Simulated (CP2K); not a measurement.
## Electronic structure of Cd2TeS in real space

```xyz
4
Lattice="4.4422 0.0000 0.0000 -2.2211 3.8471 0.0000 0.0000 0.0000 7.2696" Properties=species:S:1:pos:R:3 pbc="T T T"
Te    0.0000    0.0000    4.5802
Cd    0.0000    0.0000    0.1764
Cd    2.2211    1.2823    3.4425
S     2.2211    1.2823    0.8735
```

Space group P3m1; a structure from a database of computed crystals, not necessarily the ambient phase.

Level of theory: Kohn-Sham DFT of a periodic cell, PBEsol, GTH-PBE with UZH-TZVP basis in CP2K.

The density is the valence pseudo-density of a pseudopotential calculation; it isn't the true density close to the nuclei.

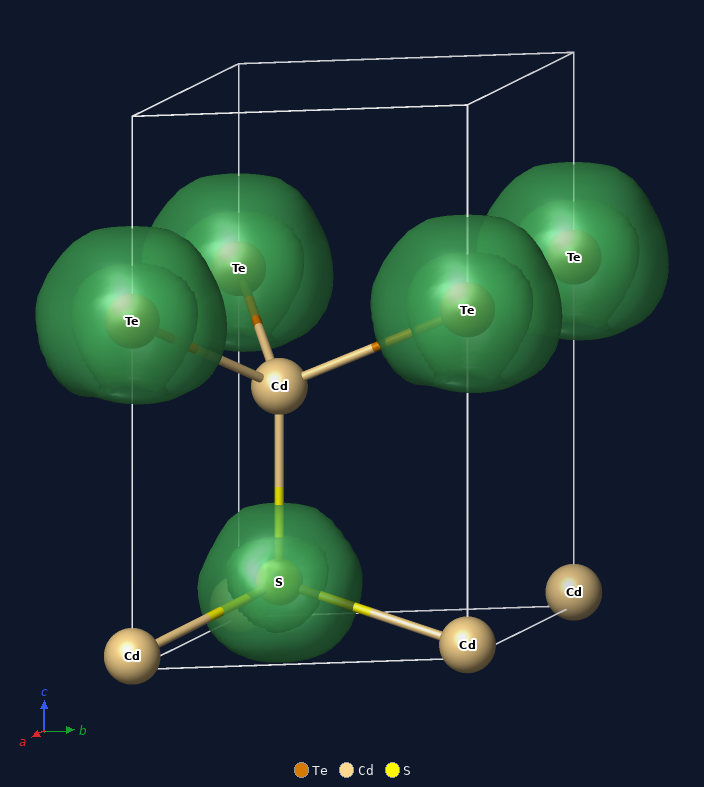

Figure 1. Isosurface of the electron localisation function at 0.8 (green), seen slightly off an axis. Only the valence region is drawn (cores and ρ < 0.01 e/Å³ removed). Sticks mark near contacts.

Identify the bonds, lone pairs and shells in this picture.

Answer. The ELF exceeds this value in one region wrapped around S (its valence shell) and one region wrapped around Te (its valence shell), counted in one cell of 4 atoms. Regions shared between cells count once. Along the contacts the grid gives the following. Cd–S (2.57 Å): the ELF peaks at about 0.90 in the valence shell of S, 0.7 Å from its nucleus, and is about 0.35 at the midpoint. Cd–Te (2.81 Å): the ELF is about 0.50 at the midpoint.

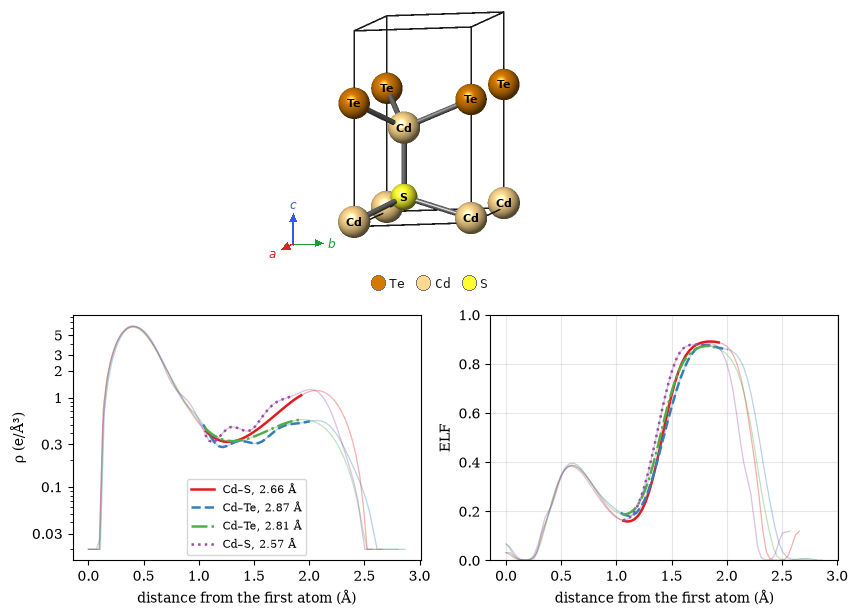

Figure 2. Valence pseudo-density and electron localisation function along straight lines between neighbouring atoms. Thin, pale parts lie inside the atomic spheres. The structure is drawn too.

What can be read from the curves?

Answer. Cd–S (2.66 Å): ρ is about 0.33 e/Å³ halfway; the ELF peaks at about 0.90 in the valence shell of S, 0.8 Å from its nucleus, and is about 0.35 at the midpoint.
Cd–Te (2.87 Å): ρ is about 0.32 e/Å³ halfway, with its minimum of 0.28 e/Å³ about 1.2 Å from Cd; the ELF is about 0.50 at the midpoint and 0.20 at its lowest between the atoms.
Cd–Te (2.81 Å): ρ is about 0.34 e/Å³ halfway; the ELF is about 0.50 at the midpoint.
Cd–S (2.57 Å): ρ is about 0.47 e/Å³ halfway, with its minimum of 0.32 e/Å³ about 1.1 Å from Cd; the ELF peaks at about 0.90 in the valence shell of S, 0.7 Å from its nucleus, and is about 0.35 at the midpoint.

The PBEsol single point behind this (4 atoms in its input) took 20 s of wall time on 3 MPI ranks of Arm Neoverse V1. Command: `OMP_NUM_THREADS=1 mpirun -n 3 cp2k.psmp -i cd2tes_scf.inp -o cd2tes_scf.out`. The host was shared with other jobs, which can slow a run.
